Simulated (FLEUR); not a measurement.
# Collinear magnetic orders of HoSb with FLEUR, part 3 of 3

Aim: find out whether HoSb carries moments, and which collinear order costs least.

FLEUR MaX-R8.1; PBE with U = 6 eV on Ho f; all-electron FLAPW, Dirac cores, scalar-relativistic bands.

So far, largest spin moment in the muffin-tin sphere (μB): step 2 (start 1: ferro +) 4.01; step 3 (start 2: antiferro q=(0,1/2,1/2) +-) 4.02; step 4 (run 3 (antiferro q=(0,0,1/2) +-)) 4.03.

## (6) Spin–orbit coupling, moments along [001]

Level of this step: PBE with U = 6 eV on Ho f; all-electron FLAPW, Dirac cores, scalar-relativistic bands with spin-orbit coupling (FLEUR).

Spin–orbit coupling ties the spins to the lattice and lets orbital moments form.

A new self-consistent run of the start antiferro q=(0,0,1/2) +-, with the moments along z. Here n_mmp_mat seeds f states of whole m by Hund's three rules.

File inp.xml:

```
<?xml version="1.0" encoding="UTF-8" standalone="no"?>
<fleurInput fleurInputVersion="0.39">
   <comment>
      HoSb
   </comment>
   <calculationSetup>
      <cutoffs Kmax="3.6" Gmax="10.8" GmaxXC="10.8" numbands="152"/>
      <scfLoop itmax="120" minDistance="0.0001" maxIterBroyd="15" imix="Anderson" alpha="0.05" precondParam="0.0" spinf="2.0" sdNocoIR="T"/>
      <coreElectrons ctail="T" frcor="F" kcrel="0" coretail_lmax="0"/>
      <xcFunctional name="pbe" relativisticCorrections="F"/>
      <magnetism jspins="2"/>
      <soc l_soc="T" theta="0.0" phi="0.0" spav="F"/>
      <expertModes spex="0" secvar="F"/>
      <geometryOptimization l_f="F" forcealpha="1.0" forcemix="BFGS" epsdisp="0.00001" epsforce="0.00001"/>
      <ldaU l_linMix="F" mixParam="0.05" spinf="1.0"/>
   </calculationSetup>
   <cell>
      <bzIntegration valenceElectrons="72.0" mode="hist" fermiSmearingEnergy="0.0055124">
         <kPointListSelection listName="default-1"/>
         <xi:include xmlns:xi="http://www.w3.org/2001/XInclude" href="kpts.xml"> </xi:include>
      </bzIntegration>
      <xi:include xmlns:xi="http://www.w3.org/2001/XInclude" href="sym.xml"> </xi:include>
      <bulkLattice scale="1.0">
         <bravaisMatrix>
            <row-1>    0.0000000000000000     5.7920105718989996     5.7920105718989996</row-1>
            <row-2>    5.7920105718989996     0.0000000000000000     5.7920105718989996</row-2>
            <row-3>   11.5840211437979992    11.5840211437979992     0.0000000000000000</row-3>
         </bravaisMatrix>
      </bulkLattice>
   </cell>
   <atomSpecies>
      <species name="Holmium (H4.000" element="Ho" atomicNumber="67">
         <mtSphere radius="2.8" gridPoints="925" logIncrement="0.014"/>
         <atomicCutoffs lmax="10" lnonsphr="8"/>
         <electronConfig flipSpins="F">
            <coreConfig>(1s1/2) (2s1/2) (2p1/2) (2p3/2) (3s1/2) (3p1/2) (3p3/2) (4s1/2) (3d3/2) (3d5/2) (4p1/2) (4p3/2) (4d3/2) (4d5/2)</coreConfig>
            <valenceConfig>(5s1/2) (5p1/2) (5p3/2) (6s1/2) (4f5/2) (4f7/2)</valenceConfig>
            <stateOccupation state="(4f5/2)" spinUp="3.0" spinDown="1.7142857142857"/>
            <stateOccupation state="(4f7/2)" spinUp="4.0" spinDown="2.2857142857143"/>
         </electronConfig>
         <energyParameters s="6" p="6" d="5" f="4"/>
         <ldaU l="3" U="6.0" J="0.0" l_amf="F"/>
         <lo type="SCLO" l="0" n="5" eDeriv="0"/>
         <lo type="SCLO" l="1" n="5" eDeriv="0"/>
      </species>
      <species name="Holmium (H-4.000" element="Ho" atomicNumber="67">
         <mtSphere radius="2.8" gridPoints="925" logIncrement="0.014"/>
         <atomicCutoffs lmax="10" lnonsphr="8"/>
         <electronConfig flipSpins="F">
            <coreConfig>(1s1/2) (2s1/2) (2p1/2) (2p3/2) (3s1/2) (3p1/2) (3p3/2) (4s1/2) (3d3/2) (3d5/2) (4p1/2) (4p3/2) (4d3/2) (4d5/2)</coreConfig>
            <valenceConfig>(5s1/2) (5p1/2) (5p3/2) (6s1/2) (4f5/2) (4f7/2)</valenceConfig>
            <stateOccupation state="(4f5/2)" spinUp="1.7142857142857" spinDown="3.0"/>
            <stateOccupation state="(4f7/2)" spinUp="2.2857142857143" spinDown="4.0"/>
         </electronConfig>
         <energyParameters s="6" p="6" d="5" f="4"/>
         <ldaU l="3" U="6.0" J="0.0" l_amf="F"/>
         <lo type="SCLO" l="0" n="5" eDeriv="0"/>
         <lo type="SCLO" l="1" n="5" eDeriv="0"/>
      </species>
      <species name="Antimony (Sb)" element="Sb" atomicNumber="51">
         <mtSphere radius="2.8" gridPoints="925" logIncrement="0.014"/>
         <atomicCutoffs lmax="10" lnonsphr="8"/>
         <electronConfig flipSpins="F">
            <coreConfig>(1s1/2) (2s1/2) (2p1/2) (2p3/2) (3s1/2) (3p1/2) (3p3/2) (4s1/2) (3d3/2) (3d5/2) (4p1/2) (4p3/2)</coreConfig>
            <valenceConfig>(5s1/2) (4d3/2) (4d5/2) (5p1/2) (5p3/2)</valenceConfig>
            <stateOccupation state="(5p1/2)" spinUp="0.500000" spinDown="0.500000"/>
            <stateOccupation state="(5p3/2)" spinUp="1.000000" spinDown="1.000000"/>
         </electronConfig>
         <energyParameters s="5" p="5" d="5" f="4"/>
         <lo type="SCLO" l="2" n="4" eDeriv="0"/>
      </species>
   </atomSpecies>
   <atomGroups>
      <atomGroup species="Holmium (H4.000">
         <relPos label="                   1">.0000000000 .0000000000 .0000000000</relPos>
         <force calculate="T" relaxXYZ="TTT"/>
      </atomGroup>
      <atomGroup species="Holmium (H-4.000">
         <relPos label="                   2">.0000000000 .0000000000 1.000/2.000</relPos>
         <force calculate="T" relaxXYZ="TTT"/>
      </atomGroup>
      <atomGroup species="Antimony (Sb)">
         <relPos label="                   3">1.000/2.000 1.000/2.000 1.000/4.000</relPos>
         <relPos label="                   4">1.000/2.000 1.000/2.000 -1.000/4.000</relPos>
         <force calculate="T" relaxXYZ="TTT"/>
      </atomGroup>
   </atomGroups>
   <output dos="F" band="F" slice="F">
      <bandDOS minEnergy="-.5*Htr" maxEnergy="0.5*Htr" sigma="0.015" storeEVData="T"/>
      <plotting iplot="0" polar="F">
         <plot TwoD="T" vec1="  1.0  0.0  0.0" vec2="  0.0  1.0  0.0" vec3="  0.0  0.0  1.0" zero="  0.0  0.0  0.0" file="plot"/>
      </plotting>
      <moessbauerParams electricFieldGradient="F" isomerShift="F" coreHyperfine="F" valenceHyperfine="F"/>
   </output>
</fleurInput>
```

File crystal.txt:

```
HoSb
&input film=F cartesian=F /
0.00000000000  3.06500000000  3.06500000000
3.06500000000  0.00000000000  3.06500000000
6.13000000000  6.13000000000  0.00000000000
1.8897261246
1.0 1.0 1.0

4
67 0.00000000000  0.00000000000  0.00000000000 : 4.000
67 0.00000000000  0.00000000000  0.50000000000 : -4.000
51 0.50000000000  0.50000000000  0.25000000000
51 0.50000000000  0.50000000000  0.75000000000

&soc 0.0000000 0.0000000 /
&kpt div1=10 div2=10 div3=5 gamma=T /
```

Run with:

```console
> OMP_NUM_THREADS=1 inpgen -f crystal.txt > inpgen.log  # inp.xml is then edited as shown
> OMP_NUM_THREADS=1 mpirun -n 4 fleur_MPI > fleur.log
```

Log:

```text
[banner, memory and clock lines left out]
Welcome to FLEUR        (www.flapw.de)
      MaX-Release 8.1          (www.max-centre.eu)

 ========== k-point set info ==========
 Selected k-point list: default-1
 k-point list type: mesh
 10 x 10 x 5
 Number of k points: 252

 [... set-up left out ...]
 Iteration:     1   Distance:      32.29554612 me/bohr^3
 Iteration:     2   Distance:      25.95658285 me/bohr^3
 Iteration:     3   Distance:      24.44574907 me/bohr^3
 Iteration:     4   Distance:      21.44482496 me/bohr^3
 Iteration:     5   Distance:      16.28276433 me/bohr^3
 Iteration:     6   Distance:      38.60076913 me/bohr^3
 Iteration:     7   Distance:      57.73033824 me/bohr^3
 Iteration:     8   Distance:      30.85566926 me/bohr^3
[... lines left out ...]
 Invalid elements in DFT+U matrix after mixing:
 Reset of history
[... lines left out ...]
[... 25 iterations left out ...]
[... lines left out ...]
 Iteration:    40   Distance:       0.20246741 me/bohr^3
 Iteration:    41   Distance:       0.11289357 me/bohr^3
 Iteration:    42   Distance:       0.09181952 me/bohr^3
 Iteration:    43   Distance:       0.07224402 me/bohr^3
 Iteration:    44   Distance:       0.13284786 me/bohr^3
 Iteration:    45   Distance:       0.23330787 me/bohr^3

--- out.xml (last complete iteration) ---
<iteration numberForCurrentRun="   45" overallNumber="   45">
         [... left out ...]
         <bandgap value="0.0000000000" units="eV"/>
         <sumValenceSingleParticleEnergies value="-25.4789563748" units="Htr"/>
         <FermiEnergy value="0.2732960406" units="Htr"/>
         [... left out ...]
         <magneticMomentsInMTSpheres units="muBohr">
            <globalMagMoment atomType="1" vec="0.00000   0.00000   3.93603"/>
            <globalMagMoment atomType="2" vec="0.00000   0.00000  -3.92375"/>
            <globalMagMoment atomType="3" vec="0.00000   0.00000   0.00005"/>
         </magneticMomentsInMTSpheres>
         <orbitalMomentsInMTSpheres units="muBohr">
            <globalMagMoment atomType="1" vec="-0.00046  -0.00046   5.84018"/>
            <globalMagMoment atomType="2" vec="0.00035   0.00035  -5.82727"/>
            <globalMagMoment atomType="3" vec="0.00000   0.00000  -0.00002"/>
         </orbitalMomentsInMTSpheres>
         [... left out ...]
         <totalEnergy value="   -38224.5529875865" units="Htr">
            <sumOfEigenvalues value="   -23354.8166371535">
               <coreElectrons value="-23329.3376807786"/>
               <valenceElectrons value="-25.4789563748"/>
            </sumOfEigenvalues>
         [... left out ...]
            <freeEnergy value="-38224.5583562220"/>
            <extrapolationTo0K value="-38224.5556719043"/>
         </totalEnergy>
         [... left out ...]
         <ldaUDensityMatrixConvergence>
            <distance spin="1" distance="0.014705"/>
            <distance spin="2" distance="0.008024"/>
         </ldaUDensityMatrixConvergence>
         <densityConvergence units="me/bohr^3">
            <chargeDensity spin="1" distance="0.2136039787"/>
            <chargeDensity spin="2" distance="0.0916825594"/>
            <overallChargeDensity distance="0.2315861369"/>
            <spinDensity distance="0.2333078739"/>
         </densityConvergence>
      </iteration>
```

Elapsed: 2.4 h, on 4 MPI ranks of Arm Neoverse N1, shared host; peak memory 2.3 GiB.

The run was cut off at its time limit.

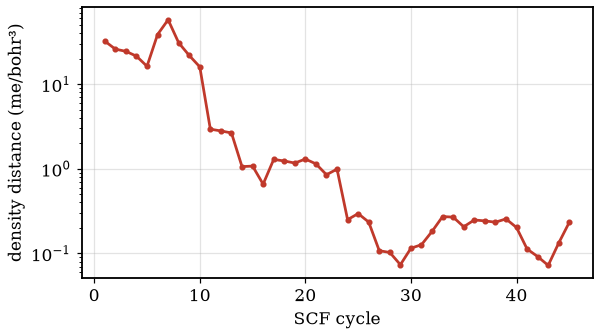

Distance of input and output densities by cycle.

After 45 cycles the density distance stands at 0.23 me/bohr³, above the threshold of 0.0001.

## (7) Outcome

```
lowest state found       : antiferromagnetic (typed antiferro q=(0,0,1/2) +-)
largest site spin moment : 4.03 μB
next finished state      : antiferromagnetic, 1.42 meV a seeded atom higher
```

The lowest state found is antiferromagnetic, reached from the start antiferro q=(0,0,1/2) +-, with moments up to 4.03 μB. The two lowest states lie so close that the mesh, the functional or spin–orbit coupling could swap them. The self-consistent run with spin–orbit coupling gave no result. Only 3 starts were tried; other patterns of signs, canted and longer-period orders were not. Open f shells have many stationary orbital fillings, so the state need not be the lowest, and spin-only moments miss the orbital part.

[Logs and program files are shortened in this print: banners, set-up blocks, solver, clock and traceback lines can be left out without a mark of their own.]

[Logs are printed without paths, hosts, clocks, repeated set-up lines and the standing remarks that a program may print on its own settings, such as how far it seeks lower states.]

[Hosts, paths, dates, database ids (printed as entryN), source tags and the programs' standing remarks are cut or masked in the printed files.]

[Where a cell is said to come from a database of computed structures, the database is the Materials Project.]
